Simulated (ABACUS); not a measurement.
## La: band-structure run (part 1 of 2)

System: La (P6₃/mmc, 2 atoms in the cell).
Method: Kohn-Sham DFT of a periodic cell, M06-L, SG15 ONCV 1.2 PBE, no spin polarisation (ABACUS 3.10.1).

The structure derives from an entry of the Crystallography Open Database.

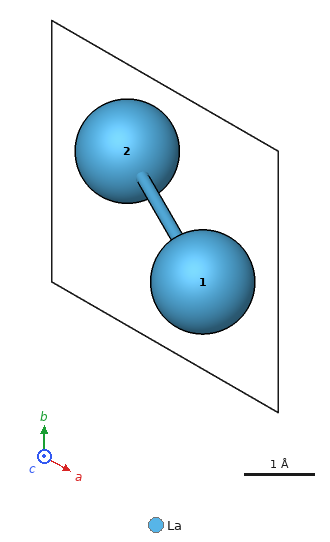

Figure 1. The structure (ball-and-stick view of the cell of the calculation, along the c axis; atoms are numbered from 1 in the order of the input).

Results in brief:

- outcome: converged
- space group (tolerance 0.01 Å): P6₃/mmc (194)
- electrons treated: 22
- free energy: −1739.3878 eV
- Fermi energy of the self-consistent step: 11.200 eV
- gap on the k-point mesh: none (metallic)
- pressure: 1.76 GPa
- largest force (length of the vector): under 0.001 eV/Å
- hardware: 4 threads of Intel Xeon @ 2.50GHz (Skylake/Cascade Lake), 16 GiB of memory available, shared host

The input:
```
INPUT_PARAMETERS
suffix              La
calculation         scf
basis_type          pw
pseudo_dir          ./
latname             hexagonal
symmetry            1
dft_functional      MGGA_X_M06_L+MGGA_C_M06_L
ecutwfc             128
pseudo_rcut         10
nspin               1
nbands              21
ks_solver           dav
smearing_method     fd
smearing_sigma      0.00367493
scf_thr             1e-08
scf_nmax            100
mixing_type         broyden
mixing_beta         0.7
cal_force           1
cal_stress          1
mixing_tau          1
out_chg             1
kpar                4
```

File STRU:
```
ATOMIC_SPECIES
La 138.9055 La_ONCV_PBE-1.2.upf

LATTICE_CONSTANT
7.0864729673

LATTICE_PARAMETERS
1.6186666667

ATOMIC_POSITIONS
Direct

La
0.0
2
0.6666666667 0.3333333333 0.7500000000 1 1 1
0.3333333333 0.6666666667 0.2500000000 1 1 1
```

File KPT:
```
K_POINTS
0
Gamma
5 5 3 0 0 0
```

Launched with:
```bash
OMP_NUM_THREADS=1 mpirun -np 4 abacus > log
```

Log:
```
ABACUS v3.10.1

               Atomic-orbital Based Ab-initio Computation at UStc

 ------------------------------------------------------------------------------------

 READING GENERAL INFORMATION
                           global_out_dir = OUT.La/
                           global_in_card = INPUT
                               pseudo_dir = ./
                              orbital_dir =
                                    DSIZE = 4
                                    GSIZE = 1

 READING UNITCELL INFORMATION
                                    ntype = 1
                  lattice constant (Bohr) = 7.08647
              lattice constant (Angstrom) = 3.75

 READING ATOM TYPE 1
                               atom label = La
                      L=0, number of zeta = 1
                      L=1, number of zeta = 1
                      L=2, number of zeta = 1
             number of atom for this type = 2

                        TOTAL ATOM NUMBER = 2
DIRECT COORDINATES
    atom                   x                   y                   z     mag                  vx                  vy                  vz
taud_La1            0.6666666667        0.3333333333        0.7500000000  0.0000        0.0000000000        0.0000000000        0.0000000000
taud_La2            0.3333333333        0.6666666667        0.2500000000  0.0000        0.0000000000        0.0000000000        0.0000000000

                          Volume (Bohr^3) = 498.86
                             Volume (A^3) = 73.9233

 Lattice vectors: (Cartesian coordinate: in unit of a_0)
                   +1                  +0                  +0
                 -0.5           +0.866025                  +0
                   +0                  +0            +1.61867
 Reciprocal vectors: (Cartesian coordinate: in unit of 2 pi/a_0)
                   +1            +0.57735                  -0
                   -0             +1.1547                  -0
                   +0                  -0           +0.617792
 The esolver type has been set to : ksdft_pw

                PAO radial cut off (Bohr) = 10

 Read in pseudopotential file is La_ONCV_PBE-1.2.upf
                     pseudopotential type = NC
          exchange-correlation functional = PBE
                 nonlocal core correction = 0
                        valence electrons = 11
                                     lmax = 3
                           number of zeta = 0
                     number of projectors = 8
                           L of projector = 0
                           L of projector = 0
                           L of projector = 1
                           L of projector = 1
                           L of projector = 2
                           L of projector = 2
                           L of projector = 3
                           L of projector = 3
 XC functional updated to : MGGA_X_M06_L+MGGA_C_M06_L
          exchange-correlation functional = MGGA_X_M06_L+MGGA_C_M06_L
     initial pseudo atomic orbital number = 0

 SETUP THE ELECTRONS NUMBER
            electron number of element La = 11
      total electron number of element La = 22
            AUTOSET number of electrons:  = 22
                           occupied bands = 11
                                   NBANDS = 21
                                   NLOCAL = 18

%%%%%%%%%%%%%%%%%%%%%%%%%%%%%%%%%%%%%%%%%%%%%%%%%%%%%%%%%%%%%%%%%%%%%%%%%%%%%%%%%%%%%%%%%%%%%%%%%%%%%%%%%%
 Warning: the number of valence electrons in pseudopotential > 3 for La: [Xe] 5d1 6s2
 Pseudopotentials with additional electrons can yield (more) accurate outcomes, but may be less efficient.
 If you're confident that your chosen pseudopotential is appropriate, you can safely ignore this warning.
%%%%%%%%%%%%%%%%%%%%%%%%%%%%%%%%%%%%%%%%%%%%%%%%%%%%%%%%%%%%%%%%%%%%%%%%%%%%%%%%%%%%%%%%%%%%%%%%%%%%%%%%%%

 SETUP THE PLANE WAVE BASIS
 energy cutoff for charge/potential (unit:Ry) = 512
            fft grid for charge/potential = [ 54, 54, 90 ]
                        fft grid division = [ 1, 1, 1 ]
        big fft grid for charge/potential = [ 54, 54, 90 ]
                                     nbxx = 262440
                                     nrxx = 262440

 SETUP PLANE WAVES FOR CHARGE/POTENTIAL
                    number of plane waves = 97763
                         number of sticks = 1777

 PARALLEL PW FOR CHARGE/POTENTIAL
     PROC   COLUMNS(POT)             PW
        1           1777          97763
 --------------- sum -------------------
        1           1777          97763
                            number of |g| = 4235
                                  max |g| = 651.235
                                  min |g| = 0

----------- Double Check Mixing Parameters Begin ------------
mixing_type: broyden
mixing_beta: 0.7
mixing_gg0: 1
mixing_gg0_min: 0.1
mixing_ndim: 8
----------- Double Check Mixing Parameters End ------------

 LATTICE VECTORS: (CARTESIAN COORDINATE: IN UNIT OF A0)
                   +1                  +0                  +0
                 -0.5           +0.866025                  +0
                   +0                  +0            +1.61867
                       right hand lattice = 1
                                   NORM_A = 1
                                   NORM_B = 1
                                   NORM_C = 1.61867
                           ALPHA (DEGREE) = 90
                           BETA  (DEGREE) = 90
                           GAMMA (DEGREE) = 120

 The lattice vectors have been changed (STRU_SIMPLE.cif)

(for optimal symmetric configuration:)
                             BRAVAIS TYPE = 4
                     BRAVAIS LATTICE NAME = 04. Hexagonal cell
                                    ibrav = 4
                                    IBRAV = 4
                                  BRAVAIS = HEXAGONAL CELL
                       LATTICE CONSTANT A = 1
                                C/A RATIO = 1.61867
Original cell was already a primitive cell.
                        ROTATION MATRICES = 24
              PURE POINT GROUP OPERATIONS = 12
                   SPACE GROUP OPERATIONS = 24
                                       C2 = 3
                                       C3 = 2
                                       C4 = 0
                                       C6 = 0
                                       S1 = 3
                                       S3 = 0
                                       S4 = 0
                                       S6 = 2
                              POINT GROUP = D_3d
                                       C2 = 7
                                       C3 = 2
                                       C4 = 0
                                       C6 = 2
                                       S1 = 7
                                       S3 = 2
                                       S4 = 0
                                       S6 = 2
               POINT GROUP IN SPACE GROUP = D_6h

 SETUP K-POINTS
                                    nspin = 1
                   Input type of k points = Monkhorst-Pack(Gamma)
                                   nkstot = 75
                       right hand lattice = 1
(for reciprocal lattice: )
                             BRAVAIS TYPE = 4
                     BRAVAIS LATTICE NAME = 04. Hexagonal cell
                                    ibrav = 4
                       right hand lattice = 1
(for k-lattice: )
                             BRAVAIS TYPE = 4
                     BRAVAIS LATTICE NAME = 04. Hexagonal cell
                                    ibrav = 4
                       right hand lattice = 1
                        ROTATION MATRICES = 24
                               nkstot_ibz = 10
K-POINTS REDUCTION ACCORDING TO SYMMETRY
     IBZ    DIRECT_X    DIRECT_Y    DIRECT_Z  WEIGHT  ibz2bz
       1  0.00000000  0.00000000  0.00000000  0.0133       0
       2 -0.20000000  0.20000000  0.00000000  0.0800       1
       3 -0.40000000  0.40000000  0.00000000  0.0800       2
       4 -0.20000000  0.40000000  0.00000000  0.0800       6
       5  0.40000000  0.40000000  0.00000000  0.0800       7
       6  0.00000000  0.00000000  0.33333333  0.0267      25
       7 -0.20000000  0.20000000  0.33333333  0.1600      26
       8 -0.40000000  0.40000000  0.33333333  0.1600      27
       9 -0.20000000  0.40000000  0.33333333  0.1600      31
      10  0.40000000  0.40000000  0.33333333  0.1600      32

                               nkstot now = 10
[... K-POINTS DIRECT COORDINATES: 10 rows ...]

           k-point number in this process = 3
       minimum distributed K point number = 2
[... stars of the k points ...]

[... K-POINTS CARTESIAN COORDINATES: 3 rows ...]

[... K-POINTS DIRECT COORDINATES: 3 rows ...]

 SETUP PLANE WAVES FOR WAVE FUNCTIONS
     energy cutoff for wavefunc (unit:Ry) = 128
              fft grid for wave functions = [ 54, 54, 90 ]
                    number of plane waves = 13489
                         number of sticks = 475

 PARALLEL PW FOR WAVE FUNCTIONS
     PROC   COLUMNS(POT)             PW
        1            475          13489
 --------------- sum -------------------
        1            475          13489

 SETUP NONLOCAL PSEUDOPOTENTIALS IN PLANE WAVE BASIS
 La non-local projectors:
 projector 1 L=0
 projector 2 L=0
 projector 3 L=1
 projector 4 L=1
 projector 5 L=2
 projector 6 L=2
 projector 7 L=3
 projector 8 L=3
      TOTAL NUMBER OF NONLOCAL PROJECTORS = 64

 Init Non-Local PseudoPotential table :
 Init Non-Local-Pseudopotential done.

                                     npwx = 12215

 -------------------------------------------
 SELF-CONSISTENT
 -------------------------------------------
                                 init_chg = atomic

 PW ALGORITHM --------------- ION=   1  ELEC=   1--------------------------------

 Notice: Threshold on eigenvalues was too large.
 hsover_error=0.22 > DRHO=0.139473
 Origin diag ethr = 0.01
 New diag ethr = 0.000633969

 Density error is 0.13362491586
                          Error Threshold = 0.000633968583826
----------------------------------------------------------
     Energy           Rydberg                 eV
----------------------------------------------------------
 E_KohnSham     -127.7675010794      -1738.3660339004
 E_Harris       -129.4912919797      -1761.8194123054
 E_Fermi        0.8625279935         11.7352953961
----------------------------------------------------------

 PW ALGORITHM --------------- ION=   1  ELEC=   2--------------------------------

 Density error is 0.00354079120363
                          Error Threshold = 0.000607385981182
----------------------------------------------------------
     Energy           Rydberg                 eV
----------------------------------------------------------
 E_KohnSham     -127.8165852524      -1739.0338583354
 E_Harris       -127.7483400528      -1738.1053347593
 E_Fermi        0.8390227967         11.4154907875
----------------------------------------------------------

 PW ALGORITHM --------------- ION=   1  ELEC=   3--------------------------------

 Density error is 0.00133584864627
                          Error Threshold = 1.6094505471e-05
----------------------------------------------------------
     Energy           Rydberg                 eV
```
